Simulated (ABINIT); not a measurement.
# Cl (Cmce): a self-consistent loop beyond G0W0, cycle by cycle, part 3 of 3

Wanted: G0W0 and self-consistent gaps of Cl (Cmce), with the cost of the cycles.

ABINIT 10.8.3; PBE and many-body steps on it, plane waves. Known limits of the many-body steps: not at the basis limit; coarse k mesh.

So far. Step 11 (QSGW, cycle 3): Against the cycle before, the gap moves by +0.150 eV.

**13. Screening, 4×4×2 mesh, 101 bands, screening to 108.8 eV**

This step: RPA screening on PBE from quasiparticle energies and orbitals, plane waves, norm-conserving pseudopotentials.

run.abi reads:

```
acell 3*1.0 Angstrom
rprim 
  3.145000000000 -2.250000000000 0.000000000000
  3.145000000000 2.250000000000 0.000000000000
  0.000000000000 0.000000000000 8.210000000000
ntypat 1
znucl 17
natom 4
typat 1 1 1 1
xred 
  0.870000000000 0.130000000000 0.100000000000
  0.630000000000 0.370000000000 0.600000000000
  0.130000000000 0.870000000000 0.900000000000
  0.370000000000 0.630000000000 0.400000000000
pp_dirpath "pseudos"
pseudos "Cl.upf"
ecut 25
ngkpt 4 4 2
nshiftk 1
shiftk 0 0 0
kptopt 1
chksymbreak 0
istwfk *1
occopt 1
irdwfk 1
optdriver 3
nband 101
ecuteps 4
inclvkb 2
awtr 1
symchi 1
irdqps 1
gwcalctyp 28
nqptdm 13
qptdm 
  0.2500000000 0.0000000000 0.0000000000
  0.5000000000 0.0000000000 0.0000000000
  0.2500000000 0.2500000000 0.0000000000
  0.5000000000 0.2500000000 0.0000000000
  -0.2500000000 0.2500000000 0.0000000000
  0.5000000000 0.5000000000 0.0000000000
  0.0000000000 0.0000000000 0.5000000000
  0.2500000000 0.0000000000 0.5000000000
  0.5000000000 0.0000000000 0.5000000000
  0.2500000000 0.2500000000 0.5000000000
  0.5000000000 0.2500000000 0.5000000000
  -0.2500000000 0.2500000000 0.5000000000
  0.5000000000 0.5000000000 0.5000000000
indata_prefix "in"
outdata_prefix "out"
tmpdata_prefix "tmp"
```

mrgscr.stdin reads:

```
2
merged
q0_SCR
out_SCR
1
```

Command:

```
$ OMP_NUM_THREADS=1 mpirun -n 8 abinit run.abi > log; mrgscr < mrgscr.stdin
```

Numbers of over 12 decimals in the logs are rounded to 6 here.

Output:

```text
.Version 10.8.3 of ABINIT. v10.8.2 released Aug 2026.

 Symmetries : space group Cm c a (# 64); Bravais oC (1-face-center ortho.)
[... echo of the input left out ...]
== DATASET  1 ==================================================================
-   mpi_nproc: 8, omp_nthreads: 1 (-1 if OMP is not activated)

--- !DatasetInfo
iteration_state: {dtset: 1, }
dimensions: {natom: 4, nkpt: 14, mband: 101, nsppol: 1, nspinor: 1, nspden: 1, mpw: 4726, }
cutoff_energies: {ecut:  25.0, pawecutdg:  -1.0, }
[...]
q-point number  1        q = ( 0.250000, 0.000000, 0.000000) [r.l.u.]
--------------------------------------------------------------------------------
[... chi0 elements left out ...]
  Average fulfillment of the sum rule on Im[epsilon] for q-point    2 :     83.51  [%]

--------------------------------------------------------------------------------
  q-point number  2        q = ( 0.500000, 0.000000, 0.000000) [r.l.u.]
--------------------------------------------------------------------------------
[... chi0 elements left out ...]
  Average fulfillment of the sum rule on Im[epsilon] for q-point    3 :     75.98  [%]

 [... 11 further q-points ...]
```

It took 32 s on 8 MPI ranks of Arm Neoverse V2, shared host; peak memory 1.9 GiB.

This step gave:

```
plasma frequency                    : 18.23 eV
plane waves in the screening matrix : 299
```

This screening reads the quasiparticle levels of the cycle before.

**14. QSGW, cycle 4**

This step: QSGW on PBE, plane waves, norm-conserving pseudopotentials.

Edit run.abi of step 13 so:

```diff
@@ -25,12 +25,10 @@
 irdwfk 1
-optdriver 3
+optdriver 4
 nband 101
-ecuteps 4
-inclvkb 2
-awtr 1
-symchi 1
-irdqps 1
 gwcalctyp 28
-nqptdm 13
-qptdm 
+ecutsigx 25
+symsigma 0
+nkptgw 14
+kptgw 
+  0.0000000000 0.0000000000 0.0000000000
   0.2500000000 0.0000000000 0.0000000000
@@ -48,2 +46,22 @@
   0.5000000000 0.5000000000 0.5000000000
+bdgw 
+  5 20
+  5 20
+  5 20
+  5 20
+  5 20
+  5 20
+  5 20
+  5 20
+  5 20
+  5 20
+  5 20
+  5 20
+  5 20
+  5 20
+ecuteps 4
+irdscr 1
+ppmodel 1
+irdqps 1
+rhoqpmix 0.3
 indata_prefix "in"
```

Command:

```
$ OMP_NUM_THREADS=1 mpirun -n 8 abinit run.abi > log
```

Output:

```text
.Version 10.8.3 of ABINIT. v10.8.2 released Aug 2026.

 Symmetries : space group Cm c a (# 64); Bravais oC (1-face-center ortho.)
[... echo of the input left out ...]
== DATASET  1 ==================================================================
-   mpi_nproc: 8, omp_nthreads: 1 (-1 if OMP is not activated)

--- !DatasetInfo
iteration_state: {dtset: 1, }
dimensions: {natom: 4, nkpt: 14, mband: 101, nsppol: 1, nspinor: 1, nspden: 1, mpw: 4726, }
cutoff_energies: {ecut:  25.0, pawecutdg:  -1.0, }
[...]
.  kptgw no:  3; Maximum DeltaE = (  -0.013  -0.000) for band index:  6
[...]
.  kptgw no: 13; Maximum DeltaE = (  -0.012  -0.000) for band index:  6
.  kptgw no: 14; Maximum DeltaE = (   0.012  -0.000) for band index:  4

== END DATASET(S) ==============================================================
================================================================================

 -outvars: echo values of variables after computation  --------
           etotal      0.0000000000E+00
            nband         101
             nkpt          14
          spgroup          64
 [... the other variables as echoed above ...]

 Calculation completed.
```

It took 2.5 min on 8 MPI ranks; peak memory 4.3 GiB; 20 min of CPU time.

This step gave:

- quasiparticle gap on the mesh: 7.166 eV
- gap of the density functional on the mesh: 2.469 eV
- k of the valence top: 0.5, 0, 0.5
- k of the conduction bottom: 0.25, 0, 0
- least direct quasiparticle gap on the computed points: 7.317 eV

Against the cycle before, the gap moves by +0.021 eV.

**15. Screening, 4×4×2 mesh, 101 bands, screening to 108.8 eV**

This step: RPA screening on PBE, plane waves, norm-conserving pseudopotentials.

run.abi reads:

```
acell 3*1.0 Angstrom
rprim 
  3.145000000000 -2.250000000000 0.000000000000
  3.145000000000 2.250000000000 0.000000000000
  0.000000000000 0.000000000000 8.210000000000
ntypat 1
znucl 17
natom 4
typat 1 1 1 1
xred 
  0.870000000000 0.130000000000 0.100000000000
  0.630000000000 0.370000000000 0.600000000000
  0.130000000000 0.870000000000 0.900000000000
  0.370000000000 0.630000000000 0.400000000000
pp_dirpath "pseudos"
pseudos "Cl.upf"
ecut 25
ngkpt 4 4 2
nshiftk 1
shiftk 0 0 0
kptopt 1
chksymbreak 0
istwfk *1
occopt 1
irdwfk 1
optdriver 3
nband 101
ecuteps 4
inclvkb 2
awtr 1
symchi 1
gwcalctyp 28
mbpt_sciss 4.810 eV
nqptdm 1
qptdm 
  0 0 0
indata_prefix "in"
outdata_prefix "out"
tmpdata_prefix "tmp"
```

Output:

```text
.Version 10.8.3 of ABINIT. v10.8.2 released Aug 2026.

 Symmetries : space group Cm c a (# 64); Bravais oC (1-face-center ortho.)
[... echo of the input left out ...]
== DATASET  1 ==================================================================
-   mpi_nproc: 8, omp_nthreads: 1 (-1 if OMP is not activated)

--- !DatasetInfo
iteration_state: {dtset: 1, }
dimensions: {natom: 4, nkpt: 14, mband: 101, nsppol: 1, nspinor: 1, nspden: 1, mpw: 4726, }
cutoff_energies: {ecut:  25.0, pawecutdg:  -1.0, }
[...]
[... chi0 elements left out ...]
 For q-point:  0.000010 0.000020 0.000030
  dielectric constant =   2.1365
  dielectric constant without local fields =   2.4949

  Average fulfillment of the sum rule on Im[epsilon] for q-point    1 :     85.38  [%]
[... wings left out ...]
== END DATASET(S) ==============================================================
================================================================================

 -outvars: echo values of variables after computation  --------
           etotal      0.0000000000E+00
            nband         101
             nkpt          14
          spgroup          64
 [... the other variables as echoed above ...]

 Calculation completed.
```

The job ended after 8.8 s (8 MPI ranks; peak memory 1.7 GiB).

This step gave:

```yaml
eps_infinity_with_local_fields_on_this_mesh_along_the_program_s_q_direction: 2.136
the_same_without_local_fields: 2.495
plasma_frequency: 18.23 eV
plane_waves_in_the_screening_matrix: 299
```

This screening uses the functional's bands under a rigid shift, the mean opening of the cycle before.

**16. Screening, 4×4×2 mesh, 101 bands, screening to 108.8 eV**

This step: RPA screening on PBE from quasiparticle energies and orbitals, plane waves, norm-conserving pseudopotentials.

Edit run.abi of step 15 so:

```diff
@@ -31,7 +31,19 @@
 symchi 1
+irdqps 1
 gwcalctyp 28
-mbpt_sciss 4.810 eV
-nqptdm 1
+nqptdm 13
 qptdm 
-  0 0 0
+  0.2500000000 0.0000000000 0.0000000000
+  0.5000000000 0.0000000000 0.0000000000
+  0.2500000000 0.2500000000 0.0000000000
+  0.5000000000 0.2500000000 0.0000000000
+  -0.2500000000 0.2500000000 0.0000000000
+  0.5000000000 0.5000000000 0.0000000000
+  0.0000000000 0.0000000000 0.5000000000
+  0.2500000000 0.0000000000 0.5000000000
+  0.5000000000 0.0000000000 0.5000000000
+  0.2500000000 0.2500000000 0.5000000000
+  0.5000000000 0.2500000000 0.5000000000
+  -0.2500000000 0.2500000000 0.5000000000
+  0.5000000000 0.5000000000 0.5000000000
 indata_prefix "in"
```

mrgscr.stdin is that of step 13.

Command:

```
$ OMP_NUM_THREADS=1 mpirun -n 8 abinit run.abi > log; mrgscr < mrgscr.stdin
```

Output:

```text
.Version 10.8.3 of ABINIT. v10.8.2 released Aug 2026.

 Symmetries : space group Cm c a (# 64); Bravais oC (1-face-center ortho.)
[... echo of the input left out ...]
== DATASET  1 ==================================================================
-   mpi_nproc: 8, omp_nthreads: 1 (-1 if OMP is not activated)

--- !DatasetInfo
iteration_state: {dtset: 1, }
dimensions: {natom: 4, nkpt: 14, mband: 101, nsppol: 1, nspinor: 1, nspden: 1, mpw: 4726, }
cutoff_energies: {ecut:  25.0, pawecutdg:  -1.0, }
[...]
q-point number  1        q = ( 0.250000, 0.000000, 0.000000) [r.l.u.]
--------------------------------------------------------------------------------
[... chi0 elements left out ...]
  Average fulfillment of the sum rule on Im[epsilon] for q-point    2 :     83.57  [%]

--------------------------------------------------------------------------------
  q-point number  2        q = ( 0.500000, 0.000000, 0.000000) [r.l.u.]
--------------------------------------------------------------------------------
[... chi0 elements left out ...]
  Average fulfillment of the sum rule on Im[epsilon] for q-point    3 :     76.02  [%]

 [... 11 further q-points ...]
```

Run time: 28 s. Hardware: 8 MPI ranks; peak memory 1.9 GiB; 3.8 min of CPU time.

This step gave:

```
plasma frequency                    : 18.23 eV
plane waves in the screening matrix : 299
```

This screening reads the quasiparticle levels of the cycle before.

**17. QSGW, cycle 5**

This step: QSGW on PBE, plane waves, norm-conserving pseudopotentials.

Edit run.abi of step 16 so:

```diff
@@ -25,12 +25,10 @@
 irdwfk 1
-optdriver 3
+optdriver 4
 nband 101
-ecuteps 4
-inclvkb 2
-awtr 1
-symchi 1
-irdqps 1
 gwcalctyp 28
-nqptdm 13
-qptdm 
+ecutsigx 25
+symsigma 0
+nkptgw 14
+kptgw 
+  0.0000000000 0.0000000000 0.0000000000
   0.2500000000 0.0000000000 0.0000000000
@@ -48,2 +46,22 @@
   0.5000000000 0.5000000000 0.5000000000
+bdgw 
+  5 20
+  5 20
+  5 20
+  5 20
+  5 20
+  5 20
+  5 20
+  5 20
+  5 20
+  5 20
+  5 20
+  5 20
+  5 20
+  5 20
+ecuteps 4
+irdscr 1
+ppmodel 1
+irdqps 1
+rhoqpmix 0.3
 indata_prefix "in"
```

Command:

```
$ OMP_NUM_THREADS=1 mpirun -n 8 abinit run.abi > log
```

Output:

```text
.Version 10.8.3 of ABINIT. v10.8.2 released Aug 2026.

 Symmetries : space group Cm c a (# 64); Bravais oC (1-face-center ortho.)
[... echo of the input left out ...]
== DATASET  1 ==================================================================
-   mpi_nproc: 8, omp_nthreads: 1 (-1 if OMP is not activated)

--- !DatasetInfo
iteration_state: {dtset: 1, }
dimensions: {natom: 4, nkpt: 14, mband: 101, nsppol: 1, nspinor: 1, nspden: 1, mpw: 4726, }
cutoff_energies: {ecut:  25.0, pawecutdg:  -1.0, }
[...]
.  kptgw no:  3; Maximum DeltaE = (   0.001   0.000) for band index: 10
[...]
.  kptgw no: 13; Maximum DeltaE = (   0.000   0.000) for band index: 10
.  kptgw no: 14; Maximum DeltaE = (  -0.001  -0.001) for band index:  8

== END DATASET(S) ==============================================================
================================================================================

 -outvars: echo values of variables after computation  --------
           etotal      0.0000000000E+00
            nband         101
             nkpt          14
          spgroup          64
 [... the other variables as echoed above ...]

 Calculation completed.
```

It took 2.5 min on 8 MPI ranks; peak memory 4.3 GiB.

This step gave:

```yaml
quasiparticle_gap_on_the_mesh: 7.165 eV
gap_of_the_density_functional_on_the_mesh: 2.469 eV
k_of_the_valence_top: 0.5, 0, 0.5
k_of_the_conduction_bottom: 0.25, 0, 0
least_direct_quasiparticle_gap_on_the_computed_points: 7.318 eV
```

Against the cycle before, the gap moves by −0.001 eV.

**18. Side by side**

Times are wall times on 8 MPI ranks of Arm Neoverse V2, shared host, good to a factor of about two. A run's time includes the screening step that it read.

```
          run   mesh  bands  screening cutoff (eV)  DFT gap (eV)  gap on the mesh (eV)  direct (eV)  ε∞ used     time
         G0W0  4×4×2    101                  108.8         2.469                 5.637        5.688     2.82     40 s
QSGW, cycle 1  4×4×2    101                  108.8         2.469                 6.317        6.508     2.82    3 min
QSGW, cycle 2  4×4×2    101                  108.8         2.469                 6.995        7.150     2.20  3.1 min
QSGW, cycle 3  4×4×2    101                  108.8         2.469                 7.145        7.293     2.15  3.2 min
QSGW, cycle 4  4×4×2    101                  108.8         2.469                 7.166        7.317     2.14  3.2 min
QSGW, cycle 5  4×4×2    101                  108.8         2.469                 7.165        7.318     2.14  3.1 min
```

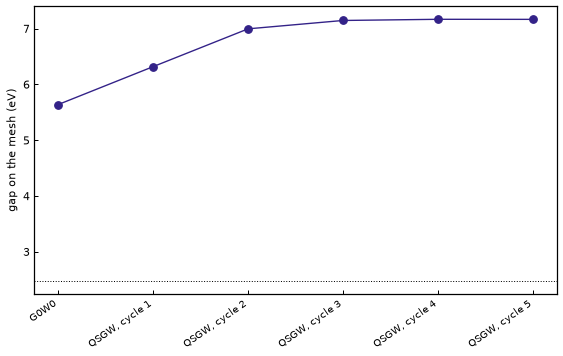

The gap through the cycles; the dotted line is the starting gap.

**19. What came out**

```yaml
g0w0: 5.637 eV
qsgw_cycle_1: 6.317 eV
qsgw_cycle_2: 6.995 eV
qsgw_cycle_3: 7.145 eV
qsgw_cycle_4: 7.166 eV
qsgw_cycle_5: 7.165 eV
known_limits: not at the basis limit; coarse k mesh
```

**Reading.** Only the bands that the input lists are updated; the others, empty or deep, keep the functional's energies or take a rigid shift. QSGW ends at 7.17 eV, +1.53 eV from G0W0, after 5 cycles that took 15 min beside the first screening; the last moved the gap by 0.001 eV. Bands and cutoff are finite, so the gap is not at the basis limit. The miss can reach some tenths of an eV and take either sign; the mesh is an error of its own. The 4×4×2 mesh is coarse for this cell, which bears on the long-range parts of exchange and screening. In the updated screening the q = 0 part is built from Kohn-Sham bands under a rigid shift, the other q from the quasiparticle levels.

[Paths, hosts, dates, memory and timing lines, banners, echoed tables and standing remarks are left out of the program output.]

[Logs are printed without paths, hosts, clocks, repeated set-up lines and the standing remarks that a program may print on its own settings, such as how far it seeks lower states.]

[Runs of the session that timed out or met a known fault of the program may be left out.]

[Hosts, paths, dates, database ids (printed as entryN), source tags and the programs' standing remarks are cut or masked in the printed files.]

[G0W0 gaps are taken among the corrected bands and points alone; a level outside them can change the order at an edge.]

[Where the unnamed code stands beside ABINIT at settings called matched, ABINIT's density can come from a denser mesh and the files from another edition; pairs whose starting gaps differed by over 0.03 eV were left out, so agreement reads better than it is.]
